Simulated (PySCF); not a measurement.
# HNC (hydrogen isocyanide): FCI/STO-6G

Aim: the vertical singlet–triplet gap of HNC (hydrogen isocyanide) at FCI/STO-6G, from 2 runs. Input form: a Python script.

The calculation is run with PySCF 2.14.0.

12 further runs of the same task are left out: 3 that didn't finish, 9 set aside as unsound or not needed.

**What is known from experiment.**

For gaseous hydrogen isocyanide in its ground vibrational state, the rotational constant B of HN¹³C is 43545.6000 ± 0.0047 MHz (one standard deviation), from a fit that combines the J = 1–0 frequency observed in the dark cloud LDN 1512 with laboratory data [1]. Hyperfine structure in the same astronomical transition gives ¹⁴N quadrupole couplings eQq of 272.5 ± 5.1 kHz for HN¹³C, with the other hyperfine parameters held fixed, and 288.2 ± 7.1 kHz for DNC [1]. An earlier laboratory value for HNC, quoted in the same paper, is 264.5 ± 4.6 kHz, which agrees with that for HN¹³C within the uncertainties [1]. Deuteration alters the zero-point averaging, which may explain part of the higher DNC value. The deuterium coupling in DNC is 265.9 ± 8.3 kHz [1].

A weak emission band near 3650 cm⁻¹, recovered by spectral reconstruction after photolysis of methyl cyanoformate at 193 nm, is tentatively assigned to the N–H stretch [2]. Anharmonicity places this fundamental roughly 170 cm⁻¹ below the harmonic wavenumber. The N–C stretch lies at 2027.6 cm⁻¹ in solid argon at 5 K, with a matrix-site variant at 2023.5 cm⁻¹ that weakens on annealing [4]. Circumstellar HNC around V4334 Sgr absorbs at 21.61 µm [3], a position that matches the bending fundamental, near 460 cm⁻¹.

Sources

[1] "Hyperfine structure in the J = 1-0 transitions of DCO+, DNC, and HN13C: astronomical observations and quantum-chemical calculations" (2009, arXiv:0909.0390)
[2] "Predissociation of methyl cyanoformate: The HCN and HNC channels" (2016, arXiv:1606.06230)
[3] "The infrared view of dust and molecules around V4334 Sgr (Sakurai's Object): a 20-year retrospective" (2020, arXiv:2002.00907)
[4] "Cyanides, Isocyanides, and Hydrides of Zn, Cd and Hg from Metal Atom and HCN Reactions: Matrix Infrared Spectra and Electronic Structure Calculations" (2021, doi:10.1002/cphc.202100011)

The runs below aren't set against these values.

## Step 1: The molecule

The species is HNC (3 atoms), meant as a singlet with charge 0. As SMILES, `[C-]#[NH+]`. The coordinates come from a PBE0-D4/def2-TZVP relaxation.

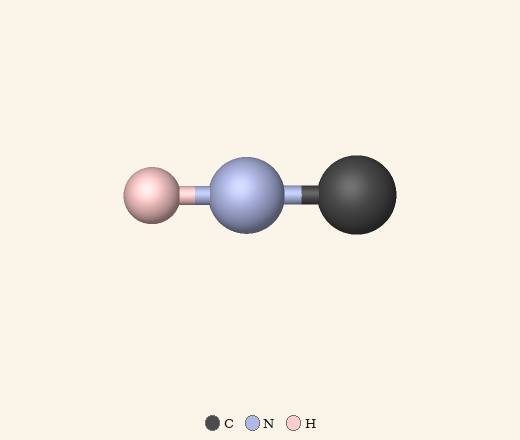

Viewed from a chosen angle; carbon dark grey, nitrogen light blue, hydrogen pink.

## Step 2: A single-point energy at FCI/STO-6G

job.py

```python
from pyscf import gto, scf, mcscf
from pyscf import fci

mol = gto.M(
    atom=[
    ('C', (-0.623470, 0.883520, -0.241540)),
    ('N', (0.031410, -0.044070, 0.012200)),
    ('H', (0.592060, -0.839450, 0.229340)),
],
    spin=0,
    verbose=4,
    basis='sto-6g',
    max_memory=1860,
)

mf = scf.RHF(mol)
mf.conv_tol = 1e-10
mf.kernel()
if not mf.converged:
    mf = mf.newton().run(mf.mo_coeff, mf.mo_occ)

cas = mcscf.CASCI(mf, mf.mo_coeff.shape[-1] - 2, (mol.nelec[0] - 2, mol.nelec[1] - 2))  # full CI above the frozen core
cas.fcisolver = fci.direct_spin0.FCI(mol)  # even spin states alone
cas.kernel()
print('<S^2> = %.4f' % cas.fcisolver.spin_square(cas.ci, cas.ncas, cas.nelecas)[0])
etot = cas.e_tot
print('E = %.10f Eh' % etot)
```

On the command line:

```
$ OMP_NUM_THREADS=1 python job.py
```

Output:

```text
PySCF version 2.14.0

[INPUT] num. atoms = 3
[INPUT] num. electrons = 14
[INPUT] charge = 0
[INPUT] spin (= nelec alpha-beta = 2S) = 0
[INPUT] symmetry False subgroup None
[INPUT] Mole.unit = angstrom
[INPUT] Symbol           X                Y                Z      unit          X                Y                Z       unit  Magmom
[INPUT]  1 C     -0.623470000000   0.883520000000  -0.241540000000 AA   -1.178187546883   1.669610825576  -0.456444448127 Bohr   0.0
[INPUT]  2 N      0.031410000000  -0.044070000000   0.012200000000 AA    0.059356297573  -0.083280230310   0.023054658720 Bohr   0.0
[INPUT]  3 H      0.592060000000  -0.839450000000   0.229340000000 AA    1.118831249310  -1.586330595266   0.433389789408 Bohr   0.0

nuclear repulsion = 24.2874145829517
number of shells = 7
number of NR pGTOs = 66
number of NR cGTOs = 11
basis = sto-6g
ecp = {}

******** <class 'pyscf.scf.hf.RHF'> ********
method = RHF
initial guess = minao
damping factor = 0
level_shift factor = 0
DIIS = <class 'pyscf.scf.diis.CDIIS'>
diis_start_cycle = 1
diis_space = 8
diis_damp = 0
SCF conv_tol = 1e-10
SCF conv_tol_grad = None
SCF max_cycles = 50
direct_scf = True
direct_scf_tol = 1e-13
Set gradient conv threshold to 1e-05
Initial guess from minao.
init E= -92.784479624753
  HOMO = -0.280000943747017  LUMO = 0.217443828009691  gap/eV = 13.53616
cycle= 1 E= -92.5353339437937  delta_E= 0.249  |g|= 0.122  |ddm|= 2.39
  HOMO = -0.396784666663075  LUMO = 0.365411646584925  gap/eV = 20.74042
cycle= 2 E= -92.5411981548362  delta_E= -0.00586  |g|= 0.0378  |ddm|= 0.285
  HOMO = -0.396962764803257  LUMO = 0.359852649892412  gap/eV = 20.59400
cycle= 3 E= -92.5417309122485  delta_E= -0.000533  |g|= 0.0247  |ddm|= 0.0824
  HOMO = -0.403673946680755  LUMO = 0.357914816598473  gap/eV = 20.72389
cycle= 4 E= -92.5418989943093  delta_E= -0.000168  |g|= 0.00285  |ddm|= 0.0389
  HOMO = -0.403165539273188  LUMO = 0.358691919795854  gap/eV = 20.73120
cycle= 5 E= -92.5419042691048  delta_E= -5.27e-06  |g|= 0.000649  |ddm|= 0.0105
  HOMO = -0.403261983108267  LUMO = 0.358698273817464  gap/eV = 20.73399
cycle= 6 E= -92.5419043970615  delta_E= -1.28e-07  |g|= 5.55e-05  |ddm|= 0.0014
  HOMO = -0.403281347702401  LUMO = 0.358681716403618  gap/eV = 20.73407
cycle= 7 E= -92.5419043978463  delta_E= -7.85e-10  |g|= 1.22e-06  |ddm|= 8.64e-05
  HOMO = -0.403282326468326  LUMO = 0.358680983295348  gap/eV = 20.73408
cycle= 8 E= -92.5419043978467  delta_E= -3.84e-13  |g|= 1.27e-07  |ddm|= 1.92e-06
  HOMO = -0.403282339020684  LUMO = 0.358680971074688  gap/eV = 20.73408
Extra cycle  E= -92.5419043978468  delta_E= -1.28e-13  |g|= 5.66e-08  |ddm|= 1.82e-07
converged SCF energy = -92.5419043978468

******** <class 'pyscf.mcscf.casci.CASCI'> ********
CAS (5e+5e, 9o), ncore = 2, nvir = 0
natorb = False
canonicalization = True
sorting_mo_energy = False
******** <class 'pyscf.fci.direct_spin0.FCISolver'> ********
max. cycles = 100
conv_tol = 1e-10
davidson only = False
linear dependence = 1e-14
level shift = 0.001
max iter space = 12
nroots = 1
pspace_size = 400
spin = None
Density matrix diagonal elements [1.98840381 1.97902373 1.94158791 1.94158792 1.96487892 0.07210046
 0.07210047 0.02558884 0.01472794]
CASCI converged
CASCI E = -92.6872104704848  E(CI) = -28.3752736891180  S^2 = 0.0000000
<S^2> = 0.0000
E = -92.6872104705 Eh
```

Run time: 0.46 s. Hardware: 1 thread of AMD EPYC 9R45 (Zen 5), shared host; peak memory 0.12 GiB.

## Step 3: The triplet at the same level

job.py

```python
from pyscf import gto, scf, mcscf

mol = gto.M(
    atom='''
C     -1.178188     1.669611    -0.456444
N      0.059356    -0.083280     0.023055
H      1.118831    -1.586331     0.433390
''',
    verbose=4,
    spin=2,
    basis='sto-6g',
    unit='bohr',
    max_memory=1860,
)

calc0 = scf.ROHF(mol)
calc0.conv_tol = 1e-10
calc0.kernel()
if not calc0.converged:
    calc0 = calc0.newton().run(calc0.mo_coeff, calc0.mo_occ)

cas = mcscf.CASCI(calc0, calc0.mo_coeff.shape[-1] - 2, (mol.nelec[0] - 2, mol.nelec[1] - 2))  # full CI above the frozen core
cas.fix_spin_(ss=2.0)
cas.kernel()
e_final = cas.e_tot
print(f'total energy: {e_final:.8f} hartree')
```

On the command line:

```
$ OMP_NUM_THREADS=1 python job.py
```

Output:

```text
PySCF version 2.14.0

[INPUT] num. atoms = 3
[INPUT] num. electrons = 14
[INPUT] charge = 0
[INPUT] spin (= nelec alpha-beta = 2S) = 2
[INPUT] symmetry False subgroup None
[INPUT] Mole.unit = bohr
[INPUT] Symbol           X                Y                Z      unit          X                Y                Z       unit  Magmom
[INPUT]  1 C     -0.623470239779   0.883520092301  -0.241539762861 AA   -1.178188000000   1.669611000000  -0.456444000000 Bohr   0.0
[INPUT]  2 N      0.031409842531  -0.044069878125   0.012200180598 AA    0.059356000000  -0.083280000000   0.023055000000 Bohr   0.0
[INPUT]  3 H      0.592059868071  -0.839450214176   0.229340111441 AA    1.118831000000  -1.586331000000   0.433390000000 Bohr   0.0

nuclear repulsion = 24.2874132266562
number of shells = 7
number of NR pGTOs = 66
number of NR cGTOs = 11
basis = sto-6g
ecp = {}

[... 18 lines left out ...]
WARN: HOMO 0.217443835902793 >= LUMO 0.217443972237143
[... 22 lines left out ...]
converged SCF energy = -92.3315664207789
[... 1 line left out ...]
******** <class 'pyscf.mcscf.casci.CASCI'> ********
CAS (6e+4e, 9o), ncore = 2, nvir = 0
natorb = False
canonicalization = True
sorting_mo_energy = False
******** <class 'pyscf.fci.addons.SpinPenaltyFCISolver'> ********
max. cycles = 200
conv_tol = 1e-08
davidson only = True
linear dependence = 1e-12
level shift = 0.001
max iter space = 12
nroots = 1
pspace_size = 400
spin = None
Density matrix diagonal elements [1.9864894  1.9782199  1.97800733 1.9024268  1.00144392 1.01887671
 0.09847153 0.02352617 0.01253825]
CASCI converged
CASCI E = -92.4469563177277  E(CI) = -28.1354588686999  S^2 = 2.0000000
total energy: -92.44695632 hartree
```

Run time: 0.44 s. Hardware: 1 thread of AMD EPYC 9R45 (Zen 5), shared host; peak memory 0.12 GiB.

## Step 4: Outcome

Level: FCI/STO-6G, 2 core orbitals frozen.

| quantity | value |
| --- | --- |
| singlet: total energy | -92.68721 Eh |
| singlet: dipole moment (Hartree–Fock density) | 2.42 D |
| singlet: HOMO energy (Hartree–Fock orbitals) | -10.97 eV |
| singlet: LUMO energy (Hartree–Fock orbitals) | 9.76 eV |
| singlet: HOMO–LUMO gap (Hartree–Fock orbitals) | 20.73 eV |
| singlet: correlation energy (2 core orbitals frozen) | -145.3 mEh |
| triplet: total energy | -92.44696 Eh |
| triplet: dipole moment (Hartree–Fock density) | 0.41 D |
| triplet: correlation energy (2 core orbitals frozen) | -115.4 mEh |
| vertical energy of the triplet above the singlet | 6.538 eV |

**Reading.** At this shape the triplet lies 6.54 eV (631 kJ/mol) above the singlet. In a minimal basis such a difference can be off by several eV, whatever the method. Mulliken charges (singlet) of the mean-field density run from -0.42 on N2 to +0.27 on H3; they depend strongly on the basis.
